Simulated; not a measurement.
# Real and imaginary parts of ε for SrWO₄

SrWO₄, tetragonal, space group I4₁/a (No. 88), a = 5.405 Å and c = 11.837 Å. The run used r²SCAN, from independent transitions between the bands, on a mesh of 6 × 6 × 6 k-points with the bands interpolated in between, with Gaussian lines of 0.17 eV full width.

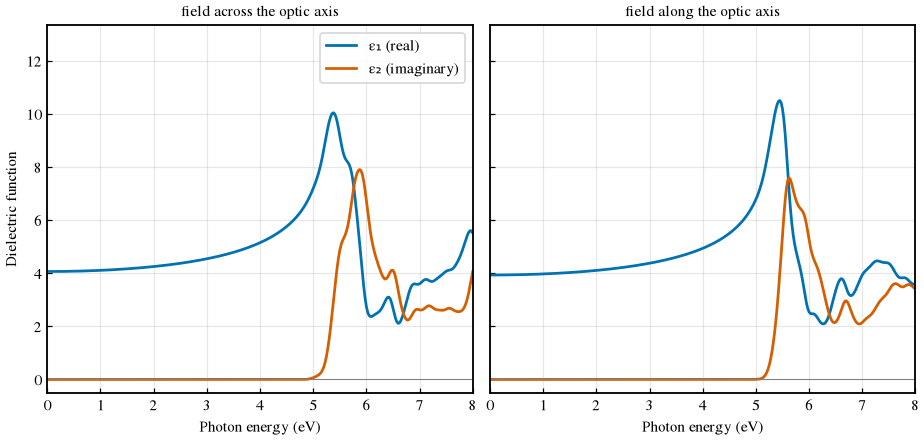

The curve of ε₁ starts from ε∞ = 4.06 with the field across the optic axis, which gives a refractive index of 2.01 for light well below the gap. ε₂ is largest at 5.9 eV, where it reaches 7.91. This ε₁ stays positive throughout the range shown. With the field along the optic axis, ε₁ starts from 3.93 (an index of 1.98). ε₂ is largest at 5.6 eV, where it reaches 7.59, with a further clear peak at 6.7 eV. This ε₁ stays positive throughout the range shown. The smallest vertical gap is 4.92 eV.

No excitons are included, and in a crystal with so wide a gap they dominate the measured onset. Local fields are left out too. Since r²SCAN tends to underestimate gaps, a measured spectrum probably starts at higher energy, and what the run absorbs below the true gap is an error of the functional. Spin–orbit coupling, sizeable for W, isn't included.

Unless a measurement is named, the values are calculated.

Run time: 3.3 min on 4 threads of Arm Neoverse V2, shared host (SCF, optical response and bands, r2SCAN, SrWO4, 12 atoms, k-mesh 5×5×5, cutoff 500 eV, dense mesh 6×6×6).
